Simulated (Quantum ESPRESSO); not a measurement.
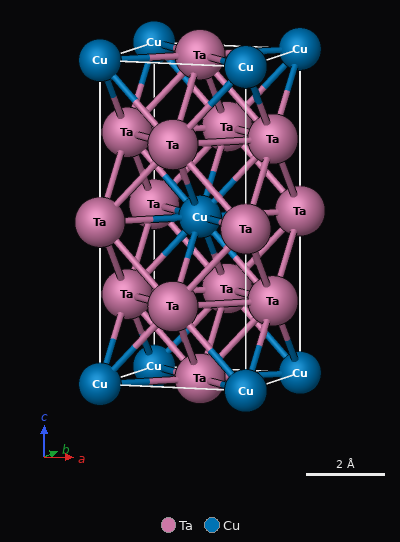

*The structure (ball-and-stick view of the cell 2 times as large as that of the calculation, set on its symmetry axes, seen slightly off an axis). An atom can appear more than once, as a periodic image.*

# Ta$_{3}$Cu: band-structure run (part 1 of 3)

The run: band-structure run of Ta$_{3}$Cu (4 atoms in the cell). Method and program: Kohn-Sham DFT of a periodic cell, PBEsol, GBRV 1.5 PBEsol, no spin polarisation (Quantum ESPRESSO 7.5).

The structure derives from a Materials Project entry.

**Output**
```
This program is part of the open-source Quantum ESPRESSO suite
     for quantum simulation of materials; please cite
         "P. Giannozzi et al., J. Phys.:Condens. Matter 21 395502 (2009);
         "P. Giannozzi et al., J. Phys.:Condens. Matter 29 465901 (2017);
         "P. Giannozzi et al., J. Chem. Phys. 152 154105 (2020);
          URL
     in publications or presentations arising from this work. More details at

     Message from routine setup:
     using ibrav=0 with symmetry is DISCOURAGED, use correct ibrav instead

     K-points division:     npool     =       2
     Subspace diagonalization in iterative solution of the eigenvalue problem:
     a serial algorithm will be used

     G-vector sticks info
     --------------------
     sticks:   dense  smooth     PW     G-vecs:    dense   smooth      PW
     Sum        3057    1513    467                73349    25841    4361

     Using Slab Decomposition

     bravais-lattice index     =            0
     lattice parameter (alat)  =       8.0000  a.u.
     unit-cell volume          =     457.3316 (a.u.)^3
     number of atoms/cell      =            4
     number of atomic types    =            2
     number of electrons       =        58.00
     number of Kohn-Sham states=           39
     kinetic-energy cutoff     =      56.0000  Ry
     charge density cutoff     =     448.0000  Ry
     scf convergence threshold =      8.0E-10
     mixing beta               =       0.5000
     number of iterations used =            8  plain     mixing
     Exchange-correlation= SLA  PW   PSX  PSC
                           (   1   4  10   8   0   0   0)

     celldm(1)=   8.000000  celldm(2)=   0.000000  celldm(3)=   0.000000
     celldm(4)=   0.000000  celldm(5)=   0.000000  celldm(6)=   0.000000

     crystal axes: (cart. coord. in units of alat)
               a(1) = (  -0.473969   0.473969   0.994036 )
               a(2) = (   0.473969  -0.473969   0.994036 )
               a(3) = (   0.473969   0.473969  -0.994036 )

     reciprocal axes: (cart. coord. in units 2 pi/alat)
               b(1) = ( -0.000000  1.054922  0.503000 )
               b(2) = (  1.054922 -0.000000  0.503000 )
               b(3) = (  1.054922  1.054922  0.000000 )

     PseudoPot. # 1 for Ta read from file:
     ta_pbesol_v1.uspp.F.UPF
     Pseudo is Ultrasoft + core correction, Zval = 13.0
     Generated by new atomic code, or converted to UPF format
     Using radial grid of  921 points,  7 beta functions with:
                l(1) =   0
                l(2) =   0
                l(3) =   1
                l(4) =   1
                l(5) =   2
                l(6) =   2
                l(7) =   3
     Q(r) pseudized with  6 coefficients,  rinner =    1.300   1.300   1.300
                                                       1.300   1.300   1.300
                                                       1.300

     PseudoPot. # 2 for Cu read from file:
     cu_pbesol_v1.2.uspp.F.UPF
     Pseudo is Ultrasoft + core correction, Zval = 19.0
     Generated by new atomic code, or converted to UPF format
     Using radial grid of  867 points,  6 beta functions with:
                l(1) =   0
                l(2) =   0
                l(3) =   1
                l(4) =   1
                l(5) =   2
                l(6) =   2
     Q(r) pseudized with  8 coefficients,  rinner =    1.150   1.150   1.150
                                                       1.150   1.150

     atomic species   valence    mass     pseudopotential
     Ta               13.00   180.94790     Ta( 1.00)
     Cu               19.00    63.54600     Cu( 1.00)

     16 Sym. Ops., with inversion, found

   Cartesian axes

     site n.     atom                  positions (alat units)
         1        Ta     tau(   1) = (   0.0000000   0.0000000   0.9940361  )
         2        Ta     tau(   2) = (   0.4739686   0.0000000   0.4970180  )
         3        Ta     tau(   3) = (   0.0000000   0.4739686   0.4970180  )
         4        Cu     tau(   4) = (   0.0000000   0.0000000   0.0000000  )

     number of k points=    75  Fermi-Dirac smearing, width (Ry)=  0.0037
                       cart. coord. in units 2pi/alat
        k(    1) = (   0.0000000   0.0000000   0.0000000), wk =   0.0027435
        k(    2) = (   0.1172136   0.1172136   0.0000000), wk =   0.0109739
        k(    3) = (   0.2344272   0.2344272   0.0000000), wk =   0.0109739
        k(    4) = (   0.3516407   0.3516407   0.0000000), wk =   0.0109739
        k(    5) = (   0.4688543   0.4688543   0.0000000), wk =   0.0109739
        k(    6) = (   0.1172136  -0.0000000   0.0558889), wk =   0.0219479
        k(    7) = (   0.2344272   0.1172136   0.0558889), wk =   0.0438957
        k(    8) = (   0.3516407   0.2344272   0.0558889), wk =   0.0438957
        k(    9) = (   0.4688543   0.3516407   0.0558889), wk =   0.0438957
        k(   10) = (   0.5860679   0.4688543   0.0558889), wk =   0.0219479
        k(   11) = (   0.2344272  -0.0000000   0.1117777), wk =   0.0219479
        k(   12) = (   0.3516407   0.1172136   0.1117777), wk =   0.0438957
        k(   13) = (   0.4688543   0.2344272   0.1117777), wk =   0.0438957
        k(   14) = (   0.5860679   0.3516407   0.1117777), wk =   0.0438957
        k(   15) = (   0.1172136  -0.1172136   0.1117777), wk =   0.0219479
        k(   16) = (   0.3516407  -0.0000000   0.1676666), wk =   0.0219479
        k(   17) = (   0.4688543   0.1172136   0.1676666), wk =   0.0438957
        k(   18) = (   0.5860679   0.2344272   0.1676666), wk =   0.0438957
        k(   19) = (   0.7032815   0.3516407   0.1676666), wk =   0.0219479
        k(   20) = (   0.1172136  -0.2344272   0.1676666), wk =   0.0438957
        k(   21) = (   0.4688543  -0.0000000   0.2235555), wk =   0.0219479
        k(   22) = (   0.5860679   0.1172136   0.2235555), wk =   0.0438957
        k(   23) = (   0.7032815   0.2344272   0.2235555), wk =   0.0438957
        k(   24) = (   0.1172136  -0.3516407   0.2235555), wk =   0.0438957
        k(   25) = (   0.2344272  -0.2344272   0.2235555), wk =   0.0219479
        k(   26) = (   0.2344272   0.2344272   0.1117777), wk =   0.0219479
        k(   27) = (   0.3516407   0.3516407   0.1117777), wk =   0.0219479
        k(   28) = (   0.4688543   0.4688543   0.1117777), wk =   0.0219479
        k(   29) = (  -0.0000000  -0.0000000   0.1117777), wk =   0.0054870
        k(   30) = (   0.3516407   0.2344272   0.1676666), wk =   0.0438957
        k(   31) = (   0.4688543   0.3516407   0.1676666), wk =   0.0438957
        k(   32) = (   0.5860679   0.4688543   0.1676666), wk =   0.0219479
        k(   33) = (   0.0000000  -0.1172136   0.1676666), wk =   0.0219479
        k(   34) = (   0.4688543   0.2344272   0.2235555), wk =   0.0438957
        k(   35) = (   0.5860679   0.3516407   0.2235555), wk =   0.0438957
        k(   36) = (  -0.0000000  -0.2344272   0.2235555), wk =   0.0219479
        k(   37) = (   0.1172136  -0.1172136   0.2235555), wk =   0.0219479
        k(   38) = (   0.7032815   0.3516407   0.2794444), wk =   0.0219479
        k(   39) = (   0.0000000  -0.3516407   0.2794444), wk =   0.0219479
        k(   40) = (   0.1172136  -0.2344272   0.2794444), wk =   0.0438957
        k(   41) = (  -0.0000000   0.5860679  -0.1676666), wk =   0.0219479
        k(   42) = (  -0.9377087  -0.3516407  -0.1676666), wk =   0.0438957
        k(   43) = (  -0.8204951  -0.2344272  -0.1676666), wk =   0.0219479
        k(   44) = (  -0.0000000   0.4688543  -0.1117777), wk =   0.0219479
        k(   45) = (   0.1172136   0.5860679  -0.1117777), wk =   0.0438957
        k(   46) = (  -0.8204951  -0.3516407  -0.1117777), wk =   0.0438957
        k(   47) = (  -0.0000000   0.3516407  -0.0558889), wk =   0.0219479
        k(   48) = (   0.1172136   0.4688543  -0.0558889), wk =   0.0438957
        k(   49) = (   0.2344272   0.5860679  -0.0558889), wk =   0.0438957
        k(   50) = (  -0.7032815  -0.3516407  -0.0558889), wk =   0.0219479
        k(   51) = (  -0.0000000   0.2344272  -0.0000000), wk =   0.0109739
        k(   52) = (   0.1172136   0.3516407  -0.0000000), wk =   0.0219479
        k(   53) = (   0.2344272   0.4688543  -0.0000000), wk =   0.0219479
        k(   54) = (   0.3516407   0.5860679  -0.0000000), wk =   0.0219479
        k(   55) = (   0.4688543   0.4688543   0.2235555), wk =   0.0219479
        k(   56) = (  -0.0000000  -0.0000000   0.2235555), wk =   0.0054870
        k(   57) = (  -0.0000000  -0.1172136   0.2794444), wk =   0.0219479
        k(   58) = (   0.0000000  -0.2344272   0.3353332), wk =   0.0219479
        k(   59) = (   0.1172136  -0.1172136   0.3353332), wk =   0.0219479
        k(   60) = (  -0.0000000   0.7032815  -0.1117777), wk =   0.0219479
        k(   61) = (  -0.9377087  -0.2344272  -0.1117777), wk =   0.0438957
        k(   62) = (  -0.0000000   0.5860679  -0.0558889), wk =   0.0219479
        k(   63) = (   0.1172136   0.7032815  -0.0558889), wk =   0.0438957
        k(   64) = (  -0.8204951  -0.2344272  -0.0558889), wk =   0.0219479
        k(   65) = (  -0.0000000   0.4688543  -0.0000000), wk =   0.0109739
        k(   66) = (   0.1172136   0.5860679  -0.0000000), wk =   0.0219479
        k(   67) = (   0.2344272   0.7032815  -0.0000000), wk =   0.0219479
        k(   68) = (  -0.0000000  -0.0000000   0.3353332), wk =   0.0054870
        k(   69) = (   0.0000000  -0.1172136   0.3912221), wk =   0.0219479
        k(   70) = (  -0.0000000   0.8204951  -0.0558889), wk =   0.0219479
        k(   71) = (  -0.9377087  -0.1172136  -0.0558889), wk =   0.0219479
        k(   72) = (  -0.0000000   0.7032815  -0.0000000), wk =   0.0109739
        k(   73) = (   0.1172136   0.8204951  -0.0000000), wk =   0.0219479
        k(   74) = (  -0.0000000  -0.0000000   0.4471110), wk =   0.0054870
        k(   75) = (  -0.0000000   0.9377087  -0.0000000), wk =   0.0109739

     Dense  grid:    73349 G-vectors     FFT dimensions: (  72,  72,  72)

     Smooth grid:    25841 G-vectors     FFT dimensions: (  45,  45,  45)

     Initial potential from superposition of free atoms

     starting charge      56.9969, renormalised to      58.0000

     negative rho (up, down):  2.857E-01 0.000E+00
     Starting wfcs are   52 randomized atomic wfcs

     Self-consistent Calculation

     iteration #  1     ecut=    56.00 Ry     beta= 0.50
     Davidson diagonalization with overlap
     ethr =  1.00E-02,  avg # of iterations =  2.0

     negative rho (up, down):  2.886E-01 0.000E+00

     total energy              =    -828.34558816 Ry
     estimated scf accuracy    <       0.95453936 Ry

     iteration #  2     ecut=    56.00 Ry     beta= 0.50
     Davidson diagonalization with overlap
     ethr =  1.65E-03,  avg # of iterations =  2.6

     negative rho (up, down):  2.893E-01 0.000E+00

     total energy              =    -825.82739927 Ry
     estimated scf accuracy    <      36.73946733 Ry

     iteration #  3     ecut=    56.00 Ry     beta= 0.50
     Davidson diagonalization with overlap
     ethr =  1.65E-03,  avg # of iterations =  3.3

     negative rho (up, down):  2.925E-01 0.000E+00

     total energy              =    -828.75436350 Ry
     estimated scf accuracy    <       0.45679231 Ry

     iteration #  4     ecut=    56.00 Ry     beta= 0.50
     Davidson diagonalization with overlap
     ethr =  7.88E-04,  avg # of iterations =  1.0

     negative rho (up, down):  2.935E-01 0.000E+00

     total energy              =    -828.74493165 Ry
     estimated scf accuracy    <       0.25291829 Ry

     iteration #  5     ecut=    56.00 Ry     beta= 0.50
     Davidson diagonalization with overlap
     ethr =  4.36E-04,  avg # of iterations =  1.0

     negative rho (up, down):  2.946E-01 0.000E+00

     total energy              =    -828.73282646 Ry
     estimated scf accuracy    <       0.16335335 Ry

     iteration #  6     ecut=    56.00 Ry     beta= 0.50
     Davidson diagonalization with overlap
     ethr =  2.82E-04,  avg # of iterations =  1.0

     negative rho (up, down):  2.960E-01 0.000E+00

     total energy              =    -828.71692437 Ry
     estimated scf accuracy    <       0.07670563 Ry

     iteration #  7     ecut=    56.00 Ry     beta= 0.50
     Davidson diagonalization with overlap
     ethr =  1.32E-04,  avg # of iterations =  1.7

     negative rho (up, down):  2.957E-01 0.000E+00

     total energy              =    -828.72409086 Ry
     estimated scf accuracy    <       0.00053034 Ry

     iteration #  8     ecut=    56.00 Ry     beta= 0.50
     Davidson diagonalization with overlap
     c_bands:  1 eigenvalues not converged
     ethr =  9.14E-07,  avg # of iterations =  5.9

     negative rho (up, down):  2.957E-01 0.000E+00

     total energy              =    -828.72455253 Ry
     estimated scf accuracy    <       0.00007286 Ry

     iteration #  9     ecut=    56.00 Ry     beta= 0.50
     Davidson diagonalization with overlap
     ethr =  1.26E-07,  avg # of iterations =  2.0

     negative rho (up, down):  2.957E-01 0.000E+00

     total energy              =    -828.72455285 Ry
     estimated scf accuracy    <       0.00006981 Ry

     iteration # 10     ecut=    56.00 Ry     beta= 0.50
     Davidson diagonalization with overlap
     ethr =  1.20E-07,  avg # of iterations =  1.0

     negative rho (up, down):  2.957E-01 0.000E+00

     total energy              =    -828.72455421 Ry
     estimated scf accuracy    <       0.00000697 Ry

     iteration # 11     ecut=    56.00 Ry     beta= 0.50
     Davidson diagonalization with overlap
     ethr =  1.20E-08,  avg # of iterations =  2.0

     negative rho (up, down):  2.957E-01 0.000E+00

     total energy              =    -828.72455569 Ry
     estimated scf accuracy    <       0.00000120 Ry

     iteration # 12     ecut=    56.00 Ry     beta= 0.50
     Davidson diagonalization with overlap
     ethr =  2.08E-09,  avg # of iterations =  1.5

     negative rho (up, down):  2.957E-01 0.000E+00

     total energy              =    -828.72455583 Ry
     estimated scf accuracy    <          4.9E-09 Ry

     iteration # 13     ecut=    56.00 Ry     beta= 0.50
     Davidson diagonalization with overlap
     ethr =  8.48E-12,  avg # of iterations =  4.5

     negative rho (up, down):  2.957E-01 0.000E+00

     total energy              =    -828.72455584 Ry
     estimated scf accuracy    <          7.8E-09 Ry

     iteration # 14     ecut=    56.00 Ry     beta= 0.50
     Davidson diagonalization with overlap
     ethr =  8.48E-12,  avg # of iterations =  2.0

     negative rho (up, down):  2.957E-01 0.000E+00

     End of self-consistent calculation

          k = 0.0000 0.0000 0.0000 (  3211 PWs)   bands (ev):

   -94.8742 -52.4066 -52.4066 -52.3622 -49.8973 -49.7800 -49.7373 -16.7921
   -16.6394 -16.6394 -16.4322 -16.4322 -16.2734 -15.8457 -15.8425 -15.8425
     9.3100  13.0334  13.8082  14.0060  14.3190  14.5448  14.5448  15.5751
    15.9068  16.1288  16.1288  17.6048  17.6048  17.8565  19.7549  20.0028
    20.2104  20.5593  22.0954  22.0954  23.1752  25.2237  25.4252

          k = 0.1172 0.1172 0.0000 (  3223 PWs)   bands (ev):

   -94.8742 -52.4067 -52.4066 -52.3622 -49.8901 -49.7806 -49.7438 -16.8015
   -16.6241 -16.5467 -16.5015 -16.4382 -16.2134 -15.9475 -15.8542 -15.8362
     9.6464  13.2668  13.9431  14.1106  14.4584  14.5216  14.6555  15.2428
    15.8162  16.1787  16.3359  17.3202  17.5130  17.8325  18.9049  20.1608
    20.3489  20.5940  21.6947  22.5435  22.9538  24.3358  24.5283

          k = 0.2344 0.2344 0.0000 (  3243 PWs)   bands (ev):

   -94.8742 -52.4068 -52.4067 -52.3622 -49.8715 -49.7826 -49.7600 -16.8412
   -16.6105 -16.5612 -16.4628 -16.3067 -16.1959 -16.1254 -15.8835 -15.8226
    10.5796  13.7583  14.1561  14.2236  14.2935  14.3700  14.5861  15.4212
    15.8337  16.4857  16.7409  16.8221  17.3770  17.6664  17.9294  19.7011
    20.3314  20.9370  20.9917  21.3871  23.7269  23.7769  24.3175

          k = 0.3516 0.3516 0.0000 (  3249 PWs)   bands (ev):

   -94.8742 -52.4068 -52.4067 -52.3622 -49.8487 -49.7864 -49.7784 -16.8950
   -16.7018 -16.5779 -16.4611 -16.3783 -16.0531 -16.0237 -15.9362 -15.8115
    11.9124  13.2703  13.6187  14.1732  14.5528  14.5688  14.6339  16.0545
    16.1567  16.2194  16.4627  16.9634  17.2770  17.5661  18.3952  18.5475
    20.4150  20.4443  21.2319  21.2743  22.7352  23.7354  23.8504

          k = 0.4689 0.4689 0.0000 (  3252 PWs)   bands (ev):

   -94.8742 -52.4068 -52.4067 -52.3622 -49.8316 -49.7912 -49.7904 -16.9311
   -16.7532 -16.7326 -16.4109 -16.3735 -16.0109 -15.9918 -15.8327 -15.8074
    12.6667  13.1361  13.4045  14.2556  14.4943  14.6010  14.7698  15.7950
    15.8158  15.8811  16.4986  17.4676  17.6482  18.0586  18.3046  18.7899
    19.8987  20.0273  21.3412  21.4576  21.7481  23.0664  23.6933

          k = 0.1172-0.0000 0.0559 (  3222 PWs)   bands (ev):

   -94.8742 -52.4066 -52.4066 -52.3622 -49.8928 -49.7812 -49.7407 -16.7873
   -16.6269 -16.6207 -16.4588 -16.4252 -16.2387 -15.8824 -15.8640 -15.8482
     9.5185  13.1620  13.8851  14.0327  14.3466  14.5103  14.5191  15.5677
    15.8687  16.0301  16.2302  17.4892  17.6020  17.8180  19.1801  20.2619
    20.4029  20.4603  21.8733  22.4526  22.8340  24.7412  24.7534

          k = 0.2344 0.1172 0.0559 (  3242 PWs)   bands (ev):

   -94.8742 -52.4067 -52.4066 -52.3622 -49.8795 -49.7821 -49.7527 -16.7999
   -16.6019 -16.5624 -16.4426 -16.4285 -16.1654 -16.0665 -15.8718 -15.8526
    10.1636  13.5696  14.1330  14.1965  14.3604  14.4702  14.7471  15.0945
    15.8490  16.1846  16.5836  16.9705  17.4298  17.8504  18.1850  20.2728
    20.3065  20.7211  21.1775  21.8353  23.2696  23.8026  24.3727

          k = 0.3516 0.2344 0.0559 (  3248 PWs)   bands (ev):

   -94.8742 -52.4068 -52.4067 -52.3622 -49.8583 -49.7845 -49.7711 -16.8453
   -16.6580 -16.5517 -16.4560 -16.3125 -16.1719 -16.0876 -15.9068 -15.8407
    11.3077  13.7195  13.9207  14.0421  14.4526  14.5393  14.5901  15.6820
    15.9590  16.4059  16.5392  16.9775  17.1961  17.4609  18.1350  19.1051
    20.3833  20.6727  21.0812  21.1599  23.0880  23.6456  24.3149

          k = 0.4689 0.3516 0.0559 (  3253 PWs)   bands (ev):
```

Cost: the PBEsol band structure behind this (4 atoms in its input) took 7 min on 2 MPI ranks of AMD EPYC 7571. The host was shared, so the time is rough.
